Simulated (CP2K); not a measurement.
## A series of single points on BaS

System: BaS (Fm-3m, 2 atoms in the cell).
Method: Kohn-Sham DFT of a periodic cell, PBEsol, GTH-PBE with UZH-TZVP basis, no spin polarisation (CP2K 2026.2).

The 6 runs differ only in the geometry, by an even scaling of the cell at fixed fractional positions. The structure derives from an entry of the Crystallography Open Database.

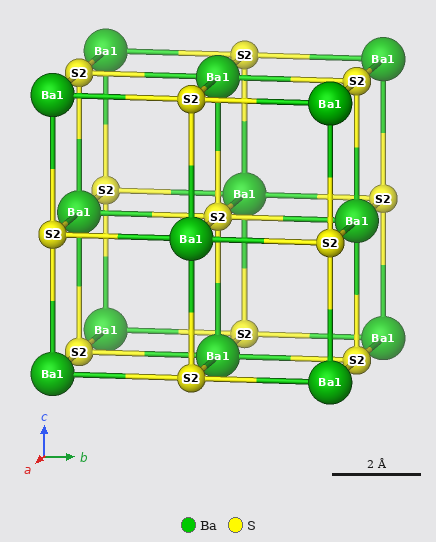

Figure 1. The structure of run 4 (ball-and-stick view of the cell 4 times as large as that of the calculation, set on its symmetry axes, seen slightly off an axis; atoms are numbered from 1 in the order of the input).

### Input of run 4
```
&GLOBAL
  PROJECT bas_eos
  RUN_TYPE ENERGY_FORCE
  PRINT_LEVEL LOW
&END GLOBAL
&FORCE_EVAL
  METHOD QS
  STRESS_TENSOR ANALYTICAL
  &DFT
    BASIS_SET_FILE_NAME BASIS_MOLOPT_UZH
    POTENTIAL_FILE_NAME POTENTIAL_UZH
    WFN_RESTART_FILE_NAME previous-RESTART.kp
    &MGRID
      CUTOFF 450
      REL_CUTOFF 60
      NGRIDS 4
    &END MGRID
    &QS
      METHOD GPW
      EPS_DEFAULT 1.0E-10
    &END QS
    &KPOINTS
      SCHEME MONKHORST-PACK 7 7 7
      GAMMA_CENTERED T
      SYMMETRY T
      SYMMETRY_BACKEND SPGLIB
    &END KPOINTS
    &SCF
      SCF_GUESS RESTART
      EPS_SCF 1.0E-6
      MAX_SCF 100
      ADDED_MOS 10
      CHOLESKY OFF
      EPS_EIGVAL 1.0E-7
      &DIAGONALIZATION ON
        ALGORITHM STANDARD
      &END DIAGONALIZATION
      &MIXING ON
        METHOD BROYDEN_MIXING
        ALPHA 0.4
        BETA 1.5
        NBUFFER 8
      &END MIXING
      &SMEAR ON
        METHOD FERMI_DIRAC
        ELECTRONIC_TEMPERATURE 580.23
      &END SMEAR
    &END SCF
    &XC
      &XC_FUNCTIONAL
        &GGA_X_PBE_SOL
        &END GGA_X_PBE_SOL
        &GGA_C_PBE_SOL
        &END GGA_C_PBE_SOL
      &END XC_FUNCTIONAL
    &END XC
    &PRINT
      &KPOINTS ON
      &END KPOINTS
      &MULLIKEN ON
      &END MULLIKEN
      &MO ON
        ENERGIES T
        OCCUPATION_NUMBERS T
        &EACH
          QS_SCF 0
        &END EACH
        ADD_LAST NUMERIC
      &END MO
    &END PRINT
  &END DFT
  &SUBSYS
    &CELL
      A 4.5465569899 0.0000000000 0.0000000000
      B 2.2732784950 3.9374338531 0.0000000000
      C 2.2732784950 1.3124779511 3.7122482373
      PERIODIC XYZ
    &END CELL
    &COORD
      Ba  0.0000000000 0.0000000000 0.0000000000
      S   4.5465569900 2.6249559021 1.8561241186
    &END COORD
    &KIND Ba
      BASIS_SET TZVP-MOLOPT-PBE-GTH-q10
      POTENTIAL GTH-PBE-q10
    &END KIND
    &KIND S
      BASIS_SET TZVP-MOLOPT-PBE-GTH-q6
      POTENTIAL GTH-PBE-q6
    &END KIND
    &PRINT
      &ATOMIC_COORDINATES ON
      &END ATOMIC_COORDINATES
      &CELL ON
      &END CELL
    &END PRINT
  &END SUBSYS
  &PRINT
    &FORCES ON
    &END FORCES
    &STRESS_TENSOR ON
    &END STRESS_TENSOR
  &END PRINT
&END FORCE_EVAL
```

Command:
```bash
OMP_NUM_THREADS=1 cp2k.psmp -i bas_eos.inp -o bas_eos.out
```

Lattice vectors (Å) and fractional positions of run 4:
```
   4.546557    0.000000    0.000000
   2.273278    3.937434    0.000000
   2.273278    1.312478    3.712248
Ba  0.000000  0.000000  0.000000
S   0.500000  0.500000  0.500000
```

Run 5 differs from it as follows:
```diff
-      A 4.5465569899 0.0000000000 0.0000000000
-      B 2.2732784950 3.9374338531 0.0000000000
-      C 2.2732784950 1.3124779511 3.7122482373
+      A 4.5760809145 0.0000000000 0.0000000000
+      B 2.2880404573 3.9630023218 0.0000000000
+      C 2.2880404573 1.3210007740 3.7363544207
-      S   4.5465569900 2.6249559021 1.8561241186
+      S   4.5760809146 2.6420015479 1.8681772104
```

### Results, with one run withheld

| run | volume per atom (Å³) | free energy per atom, from the lowest run given (meV) | pressure (GPa) | gap on the mesh (eV) |
| --- | --- | --- | --- | --- |
| 1 | 30.622 | 12.82 | 2.71 | 1.93 |
| 2 | 31.273 | 4.19 | 1.56 | 1.97 |
| 3 | 31.925 | 0.00 | 0.52 | 2.01 |
| 4 | 33.228 | 3.13 | −1.23 | 2.08 |
| 5 | 33.879 | ? | ? | ? |
| 6 | 34.531 | 19.01 | −2.63 | 2.13 |

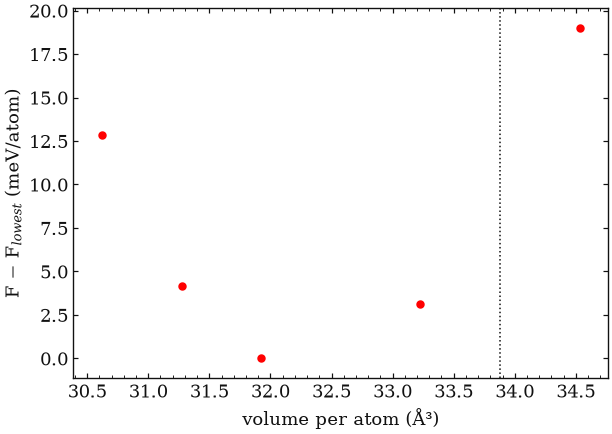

Figure 2. Free energy per atom of the runs given; the dotted line marks run 5.

What should run 5 give?

A cubic polynomial in V^(−2/3) (the Birch–Murnaghan form), fitted to the 5 runs given, misses them by under 0.01 meV per atom. With x = V^(−2/3) − 0.09867 Å⁻², it reads F = −0.57871 + 87.154 x + 1.0603e+06 x² + 2.9722e+06 x³ (meV per atom). At run 5 it gives 9.64 meV per atom, and the run itself gives 9.65. The slope of the fit gives a pressure −dF/dV of −1.97 GPa there, and the run prints −1.97 GPa. The fit has its minimum at 32.284 Å³ per atom, where V d²F/dV² gives 45.5 GPa: the bulk modulus at this level, since symmetry fixes the shape and the positions. The gap on the mesh goes, without turning, from 1.93 eV in run 1 to 2.13 eV in run 6; run 5 has 2.11 eV. These are gaps of this functional on this mesh, which can miss the band edges; they aren't the measured gap.

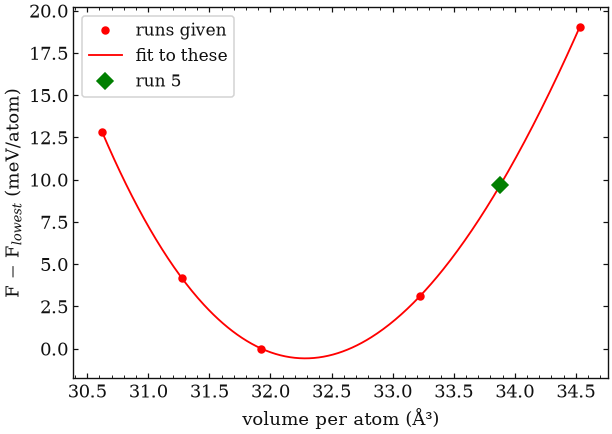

Figure 3. The fit and the withheld run.

### Some lines of the output (run 5)
```
[...]
 CELL| Volume [angstrom^3]:                                            67.758859
 CELL_REF| Volume [angstrom^3]:                                        67.758859
                        Smear method:                                FERMI_DIRAC
  Step     Update method      Time    Convergence         Total energy    Change
  Fermi energy:                                                 0.18624378904342
  Total energy:                                               -35.72568614212636
  Total energy (extrapolated to T->0):                        -35.72568614212527
 MO| E(Fermi):            0.186244 a.u.          5.067951 eV
 MO| Band gap:            0.218742 a.u.          5.952266 eV
 MO| Band gap:            0.213256 a.u.          5.802990 eV
```

Run times: 6 timed runs behind this (PBEsol single point; inputs of 2 atoms) needed 75 to 89 s of wall time each (median 82 s), on one thread of AMD EPYC 7R43 (Zen 3). The hosts were shared with other jobs, which can slow a run.
